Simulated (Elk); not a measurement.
# Electronic structure of magnetic BaFeO3

Wanted: the exchange-split electronic structure of BaFeO3.

Main program and level: Elk 11.2.3 (patched build); PBE with U = 4.50 eV on Fe d; all-electron APW+lo, Dirac cores, scalar-relativistic bands.

## (1) Set-up

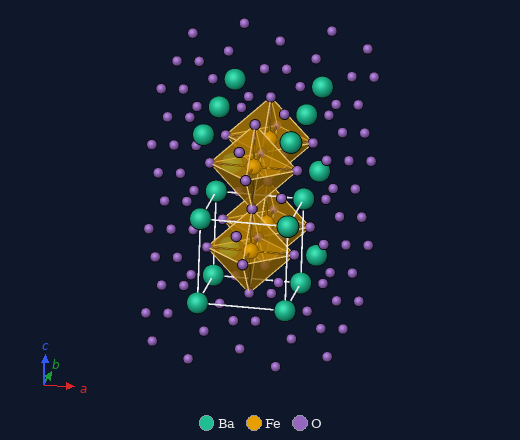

The cell as given, slightly off an axis (barium teal, iron orange, oxygen purple). 1×2×2 cells are drawn. Some periodic images of atoms are drawn too.

The cell comes from a database of computed structures and need not be the stable phase.

## (2) The magnetic state

Bands and densities of states are read from a converged potential, so the magnetic state comes first.

This is the lowest of the starts that converged (ferro +).

The last three numbers of an atom's line are a seed field in its sphere. It points against the wanted moment and shrinks by the factor reducebf each loop.

elk.in reads:

```
tasks
  0

xctype
  20

rgkmax
  7.0

nempty
  12

swidth
  0.001837

reducebf
  0.6

epsengy
  1e-05

maxscl
  100

lmaxi
  3

lmaxo
  10

lmaxapw
  10

spinpol
  .true.

sppath
  './'

avec
  7.46737877574 0.00000000000 0.00000000000
  0.00000000000 7.46737877574 0.00000000000
  0.00000000000 0.00000000000 7.46737877574

atoms
  3
  'Ba.in'
  1
  0.0000000000 0.0000000000 0.0000000000   0.000000 0.000000 0.000000
  'Fe.in'
  1
  0.5000000000 0.5000000000 0.5000000000   0.000000 0.000000 -0.400000
  'O.in'
  3
  0.0000000000 0.5000000000 0.5000000000   0.000000 0.000000 0.000000
  0.5000000000 0.0000000000 0.5000000000   0.000000 0.000000 0.000000
  0.5000000000 0.5000000000 0.0000000000   0.000000 0.000000 0.000000

ngridk
  6 6 6

dft+u
  1 1
  2 2 0.165372 0.000000
```

Started as:

```bash
> OMP_NUM_THREADS=4 elk
```

Numbers of over 12 decimals in the logs are rounded to 6 here.

Log:

```text
┌─────────────────────────┐
│ Elk code version 11.2.3 │
└─────────────────────────┘

All units are atomic (Hartree, Bohr, etc.)

┌─────────────────────────────────────────────────┐
│ Ground-state run starting from atomic densities │
└─────────────────────────────────────────────────┘

Lattice vectors :
   7.467378776       0.000000000       0.000000000
   0.000000000       7.467378776       0.000000000
   0.000000000       0.000000000       7.467378776

Species : 1 (Ba)
 parameters loaded from : Ba.in
 name : barium
 nuclear charge    :   -56.00000000
 electronic charge :    56.00000000
 atomic mass :    250331.8071
 muffin-tin radius :    2.800000000
 number of radial points in muffin-tin :   1393
 inner part over the whole radius :   0.9950032293E-02
 number on inner part of muffin-tin    :    996
 approximate nuclear radius :   0.9171481901E-04
 number of mesh points to nuclear radius :    504
 atomic positions (lattice), magnetic fields (Cartesian) :
  1 :   0.00000000  0.00000000  0.00000000    0.00000000  0.00000000  0.00000000

Species : 2 (Fe)
 parameters loaded from : Fe.in
 name : iron
 nuclear charge    :   -26.00000000
 electronic charge :    26.00000000
 atomic mass :    101799.2075
 muffin-tin radius :    2.104965364
 number of radial points in muffin-tin :    993
 inner part over the whole radius :   0.9970748277E-02
 number on inner part of muffin-tin    :    698
 approximate nuclear radius :   0.7160107270E-04
 number of mesh points to nuclear radius :    334
 atomic positions (lattice), magnetic fields (Cartesian) :
  1 :   0.50000000  0.50000000  0.50000000    0.00000000  0.00000000 -0.40000000

Species : 3 (O)
 parameters loaded from : O.in
 name : oxygen
 nuclear charge    :   -8.000000000
 electronic charge :    8.000000000
 atomic mass :    29165.12205
 muffin-tin radius :    1.578724023
 number of radial points in muffin-tin :    593
 inner part over the whole radius :   0.9875172537E-02
 number on inner part of muffin-tin    :    406
 approximate nuclear radius :   0.5115538663E-04
 number of mesh points to nuclear radius :    174
 atomic positions (lattice), magnetic fields (Cartesian) :
  1 :   0.00000000  0.50000000  0.50000000    0.00000000  0.00000000  0.00000000
  2 :   0.50000000  0.00000000  0.50000000    0.00000000  0.00000000  0.00000000
  3 :   0.50000000  0.50000000  0.00000000    0.00000000  0.00000000  0.00000000

Total number of atoms per unit cell :    5
Total muffin-tin volume :    180.4662274
 ratio of muffin-tin to unit cell volume :   0.4334024844

Spin treatment :
 spin-polarised
 global magnetic field (Cartesian) :    0.000000000       0.000000000       0.000000000
 collinear magnetisation in z-direction

Number of Bravais lattice symmetries :   48
Number of crystal symmetries         :   48
Crystal has inversion symmetry
Real symmetric eigensolver will be used

k-point grid :      6     6     6
k-point offset :    0.000000000       0.000000000       0.000000000
k-point set is reduced with full crystal symmetry group
Total number of k-points :       20

Muffin-tin radius times maximum |G+k| :    7.000000000
 using average radius
Maximum |G+k| for APW functions       :    3.630277054
Maximum (1/2)|G+k|²                   :    6.589455743
Maximum |G| for potential and density :    12.00000000
Constant for pseudocharge density :    8
 order of it for each species :   15  15  15
 order of it for pair densities of each species (exact exchange by exxq0 0: 19) :   15  12   5
Radial integration step length :    1

G-vector grid sizes :     30    30    30
Number of G-vectors :    12149

Maximum angular momentum used for
 APW functions            :   10
 outer part of muffin-tin :   10
 inner part of muffin-tin :    3

Number of empty states         :     60
Total number of valence states :    176
Total number of core states    :     52

Third-order local-orbitals added for an l without core states : T
Total number of local-orbitals :     65

Exchange-correlation functional :     20     0     0
 Perdew-Burke-Ernzerhof, Phys. Rev. Lett. 77, 3865 (1996)
 gradient requirement :    1
 generalised gradient approximation (GGA)

DFT+U calculation
 fully localised limit (FLL)
 see Phys. Rev. B 52, R5467 (1995)
 species : 2 (Fe), l = 2, U =   0.16537200, J =   0.00000000

Smearing type :    3
 Fermi-Dirac
Smearing width :   0.1837000000E-02
Effective electronic temperature (K) :    580.0787206

Mixing type :    3
 Broyden mixing, J. Phys. A: Math. Gen. 17, L317 (1984)

Kohn-Sham potential initialised from atomic data

┌──────────────────────────────┐
│ Self-consistent loop started │
└──────────────────────────────┘

┌─────────────────┐
│ Loop number : 1 │
└─────────────────┘

Energies :
 Fermi                       :     0.165934
 sum of occupied eigenvalues :     -5865.3328809866
 electron kinetic            :      10197.557608964
 core electron kinetic       :      9748.5144195705
 Coulomb                     :     -19556.423655137
 Coulomb potential           :     -15700.080545876
 nuclear-nuclear             :     -1044.8784146535
 electron-nuclear            :     -21344.512156853
 Hartree                     :      2832.9669163693
 Madelung                    :     -11706.383382199
 xc potential                :     -362.62291718344
 xc effective B-field        :    -0.275623
 external B-field            :      0.000000
 exchange                    :     -274.77296419621
 correlation                 :     -5.063442
 DFT+U                       :     0.271010
 electron entropic           :    -0.37978188844230E-03
 total energy                :     -9638.4318217884
 (external B-field energy excluded from total)

Density of states at Fermi energy :    35.99495196
 (states/Hartree/unit cell)

Estimated indirect band gap :   0.1381191682E-03
 from k-point 2 to k-point 16
Estimated direct band gap   :   0.3144700463E-02
 at k-point 3

Charges :
 core                        :    52.00000000
 valence                     :    54.00000000
 interstitial                :    6.771880690
 muffin-tins (core leakage)
  species : 1 (Ba)
   atom 1                    :    53.66346369     (  0.5223635007E-05)
  species : 2 (Fe)
   atom 1                    :    22.88026379     ( -0.2182828336E-06)
  species : 3 (O)
   atom 1                    :    7.561463943     ( -0.1298781322E-06)
   atom 2                    :    7.561463943     ( -0.1298781322E-06)
   atom 3                    :    7.561463943     ( -0.1298781322E-06)
 total in muffin-tins        :    99.22811931
 total calculated charge     :    105.9999970
 total charge                :    106.0000000
 error                       :   0.3016252734E-05

Moments :
 interstitial                :   0.2266468784
 muffin-tins
  species : 1 (Ba)
   atom 1                    :   0.9415990719E-02
  species : 2 (Fe)
   atom 1                    :    3.525812978
  species : 3 (O)
   atom 1                    :   0.5583466858E-01
   atom 2                    :   0.5583466858E-01
   atom 3                    :   0.5583466858E-01
 total in muffin-tins        :    3.702732975
 total moment                :    3.929379853

[... earlier loops left out ...]

┌──────────────────┐
│ Loop number : 26 │
└──────────────────┘

Energies :
 Fermi                       :     0.262778
 sum of occupied eigenvalues :     -5850.9462241148
 electron kinetic            :      10203.669037601
 core electron kinetic       :      9747.9891811872
 Coulomb                     :     -19561.953685174
 Coulomb potential           :     -15689.831962411
 nuclear-nuclear             :     -1044.8784146535
 electron-nuclear            :     -21365.490123008
 Hartree                     :      2848.4148524873
 Madelung                    :     -11717.037703969
 xc potential                :     -364.46696939974
 xc effective B-field        :    -0.316330
 external B-field            :      0.000000
 exchange                    :     -274.94402257934
 correlation                 :     -5.085645
 DFT+U                       :     0.363873
 electron entropic           :    -0.39365641247829E-03
 total energy                :     -9637.9508361103
 (external B-field energy excluded from total)

Density of states at Fermi energy :    34.15505463
 (states/Hartree/unit cell)

Estimated indirect band gap :   0.9067655555E-03
 from k-point 19 to k-point 20
Estimated direct band gap   :   0.7529511764E-02
 at k-point 20

Charges :
 core                        :    52.00000000
 valence                     :    54.00000000
 interstitial                :    6.982108805
 muffin-tins (core leakage)
  species : 1 (Ba)
   atom 1                    :    53.82256771     (  0.5110956828E-05)
  species : 2 (Fe)
   atom 1                    :    24.02454687     ( -0.2182839012E-06)
  species : 3 (O)
   atom 1                    :    7.056925538     ( -0.1260580267E-06)
   atom 2                    :    7.056925538     ( -0.1260580267E-06)
   atom 3                    :    7.056925538     ( -0.1260580267E-06)
 total in muffin-tins        :    99.01789119
 total calculated charge     :    105.9999946
 total charge                :    106.0000000
 error                       :   0.5441597352E-05

Moments :
 interstitial                :   0.1160839650
 muffin-tins
  species : 1 (Ba)
   atom 1                    :   0.1000881585E-01
  species : 2 (Fe)
   atom 1                    :    3.819527359
  species : 3 (O)
   atom 1                    :   0.4409863778E-01
   atom 2                    :   0.4409863778E-01
   atom 3                    :   0.4409863778E-01
 total in muffin-tins        :    3.961832088
 total moment                :    4.077916053

┌──────────────────────────────┐
│ Self-consistent loop stopped │
└──────────────────────────────┘

Wrote STATE.OUT
```

Elapsed: 9 min, on 4 threads of Arm Neoverse V1, shared host; peak memory 0.74 GiB.

Spin moment in the muffin-tin sphere by atom:

```csv
atom,spin moment in the muffin-tin sphere (μB)
Ba1,0.01
Fe2,3.82
O3,0.04
O4,0.04
O5,0.04
```

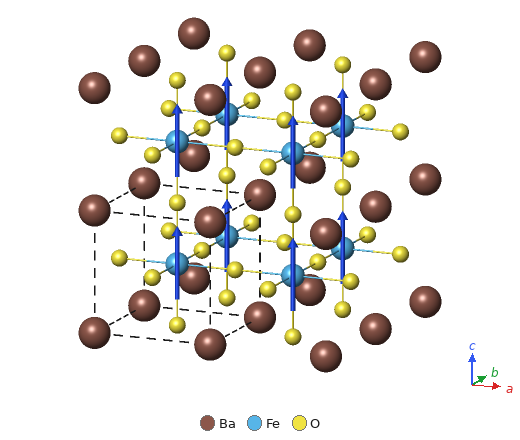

Spin moment in the muffin-tin sphere as arrows, the longest 3.82 μB. Up and down stand for the sign. Arrows give size and sign along the axis of quantisation, drawn up and down the page. 2×2×2 cells are drawn. Some periodic images of atoms are drawn too.

This step gave:

```
density of states at the Fermi level : 1.255 states/eV/cell
moment between the spheres           : 0.1161 μB
magnetization                        : 4.078 μB
final state                          : ferromagnetic
```

## (3) Levels along a path and on the mesh

The potential is kept. Point names follow a standard table for this cell's lattice and can differ from other conventions. The density of states is interpolated from the levels on the mesh (so its value at the Fermi level can differ from the smeared one of the ground-state run), and the bands are solved anew along a path of special points.

Changes to elk.in since step 2:

```diff
@@ -1,3 +1,7 @@
 tasks
-  0
+  10
+  20
+  15
+  33
+  73
 
@@ -51,3 +55,3 @@
   1
-  0.5000000000 0.5000000000 0.5000000000   0.000000 0.000000 -0.400000
+  0.5000000000 0.5000000000 0.5000000000   0.000000 0.000000 -0.000400
   'O.in'
@@ -64 +68,22 @@
   2 2 0.165372 0.000000
+
+wplot
+  300 60 1
+  -0.35000 0.25000
+
+plot1d
+  7 84
+  0.00000000 0.00000000 0.00000000
+  0.00000000 0.50000000 0.00000000
+  0.50000000 0.50000000 0.00000000
+  0.00000000 0.00000000 0.00000000
+  0.50000000 0.50000000 0.50000000
+  0.00000000 0.50000000 0.00000000
+  0.50000000 0.50000000 0.50000000
+
+plot3d
+  0 0 0
+  1 0 0
+  0 1 0
+  0 0 1
+  20 20 20
```

Started as:

```bash
> OMP_NUM_THREADS=4 elk
```

Log:

```text
┌─────────────────────────────────┐
│ Elk code version 11.2.3 started │
└─────────────────────────────────┘

Info(readinput): the functional depends on the density's gradient
 muffin-tin radial points multiplied by    2.00000
 (not where nrmtscf is given)

┌───────────────────┐
│ Current task : 10 │
└───────────────────┘
Info(checkmt): changed muffin-tin radius of species 2 (Fe) from   2.4000 to   2.1050
Info(checkmt): changed muffin-tin radius of species 3 (O) from   1.8000 to   1.5787

Info(writedos):
 Total density of states written to TDOS.OUT

 Partial density of states written to PDOS_Sss_Aaaaa.OUT
 for all species and atoms

 Spin-quantisation axis :    0.000000000       0.000000000       1.000000000

 Eigenvalues of a random matrix symmetrised with the site
 symmetries in the Yₗₘ basis written to ELMIREP.OUT for all
 species and atoms. Degenerate eigenvalues correspond to
 irreducible representations of each site symmetry group

 Interstitial density of states written to IDOS.OUT

 Fermi energy is at zero in plots

 DOS units are states/Hartree/unit cell

┌───────────────────┐
│ Current task : 20 │
└───────────────────┘

Info(bandstr):
 Band structure plot written to BAND.OUT

 Fermi energy is at zero in plot

 Vertex location lines written to BANDLINES.OUT

┌───────────────────┐
│ Current task : 15 │
└───────────────────┘

Info(writelsj):
 muffin-tin L, S and J expectation values written to LSJ.OUT

┌───────────────────┐
│ Current task : 33 │
└───────────────────┘

Info(rhoplot): 3D density plot written to RHO3D.OUT

┌───────────────────┐
│ Current task : 73 │
└───────────────────┘

Info(vecplot):
 3D magnetisation density written to MAG3D.OUT

┌──────────────────┐
│ Elk code stopped │
└──────────────────┘
```

Wall time 2.3 min (4 threads); peak memory 1.5 GiB; 8.1 min of CPU time.

Electronic bands along the path, in eV, zero at the Fermi level; # counts the bands kept:

```csv
point,up #10,up #11,up #13,up #14,down #6,down #7,down #8,down #9
Γ,-1.33,-1.33,-0.31,-0.31,-1.14,-0.22,-0.22,-0.22
X,-1.09,-1.09,-0.80,-0.80,-1.75,-1.75,-1.02,-1.02
M,-1.53,-1.03,-0.25,1.59,-2.62,-0.84,-0.84,-0.05
Γ,-1.33,-1.33,-0.31,-0.31,-1.14,-0.22,-0.22,-0.22
R,-0.18,-0.18,1.62,1.62,-2.16,0.02,0.02,0.02
X,-1.09,-1.09,-0.80,-0.80,-1.75,-1.75,-1.02,-1.02
R,-0.18,-0.18,1.62,1.62,-2.16,0.02,0.02,0.02
```

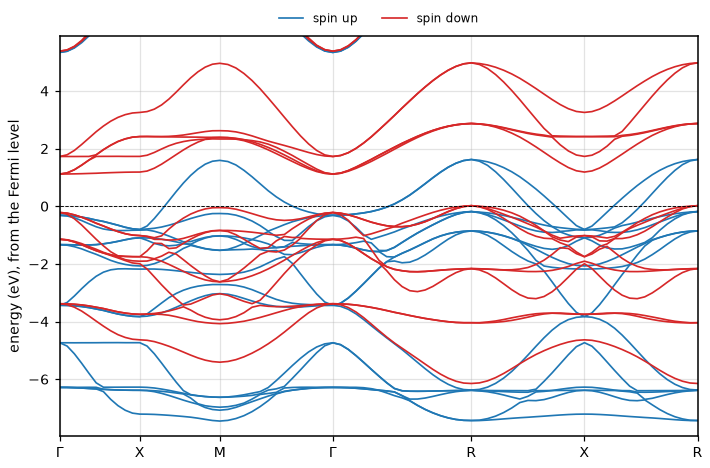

Electronic bands along the path; the two colours are the two spins.

The density of states has structure finer than the step of the table below, so its rows give means over 1 eV, whole bins alone (the curve runs from -9.52 to 6.75 eV). Peaks (eV: height): up -9.3: 4.11, -6.5: 9.58, -1.4: 7.02, -0.5: 3.19; down -9.3: 4.22, -3.6: 5.42, -2.2: 4.47, 2.4: 5.22; Ba1 p up -9.3: 3.48; Ba1 p down -9.3: 3.62; Fe2 d up -6.4: 8.05.

The density of states by energy, zero at the Fermi level; means over each step; 7 of 8 lines; values in states/eV/cell:

```csv
energy (eV),up,down,Ba1 p up,Ba1 p down,Fe2 d up,Fe2 d down,O3 p up
-9,0.942,1.12,0.792,0.953,0.0114,0.00172,0.00422
-8,0.00298,0,0,0,0.00210,0,1.9e-4
-7,2.53,0,0.0429,0,1.84,0,0.110
-6,2.38,0.103,0.0674,4.8e-5,1.89,0.00180,0.0556
-5,0.417,0.738,0.00142,0.00207,0.140,0.0578,0.0457
-4,0.636,2.01,0.00905,0.0251,0.0246,0.328,0.108
-3,0.563,0.937,0.00823,0.0304,0.125,0.0873,0.0839
-2,1.87,2.13,0.0387,0.100,0.208,0.229,0.328
-1,3.78,2.43,0.115,0.0614,0.231,0.0784,0.793
0,1.22,0.651,0.0152,0.00853,0.122,0.00746,0.273
1,0.581,0.156,7.5e-4,4.2e-5,0.158,0.128,0.112
2,0.0180,2.77,0,0.00409,0.00550,2.20,0.00382
3,0,1.24,0,0.00287,0,0.947,0
4,0,0.646,0,5.0e-5,0,0.439,0
5,6.0e-4,0.186,0,0,0,0.122,0
6,0.126,0.111,4.4e-4,3.8e-4,9.1e-5,3.0e-4,0.00177
```

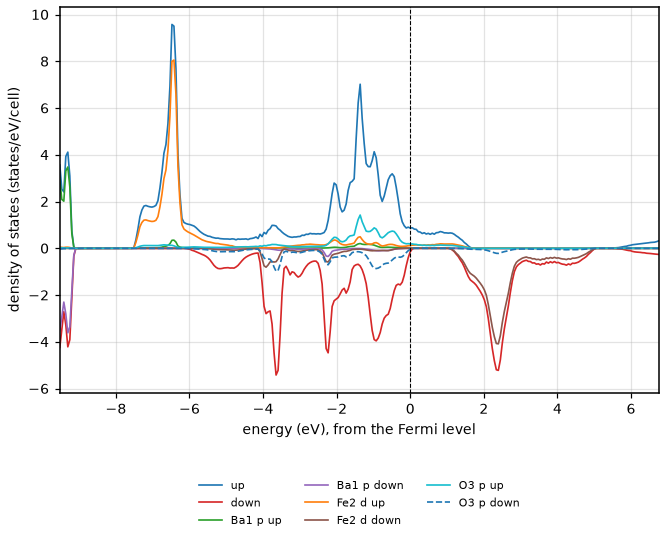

Density of states against energy. Down spins are drawn negative.

## (4) Summary of results

| Quantity | Value |
| --- | --- |
| state | ferromagnetic |
| largest moment | 3.82 μB |

Right at the Fermi level (the table gives means over its steps) the density of states is 0.86 states/eV a cell for spin up and 0.15 for spin down. Within the window shown, the centres of the Fe2 d states of the two spins lie 7.1 eV apart, a rough measure of the splitting of the spins, to which the U adds. The state is the lowest of the starts that converged; no opposed start was among them. These are Kohn–Sham levels without spin–orbit coupling. Under a U a part-filled d shell can order its orbitals; no such lower state was searched for, and the cell's symmetry can forbid it.

[Logs and program files are shortened in this print: banners, set-up blocks, solver, clock and traceback lines can be left out without a mark of their own.]

[Logs are printed without paths, hosts, clocks, repeated set-up lines and the standing remarks that a program may print on its own settings, such as how far it seeks lower states.]

[Hosts, paths, dates, database ids (printed as entryN), source tags and the programs' standing remarks are cut or masked in the printed files.]

[Where a cell is said to come from a database of computed structures, the database is the Materials Project.]
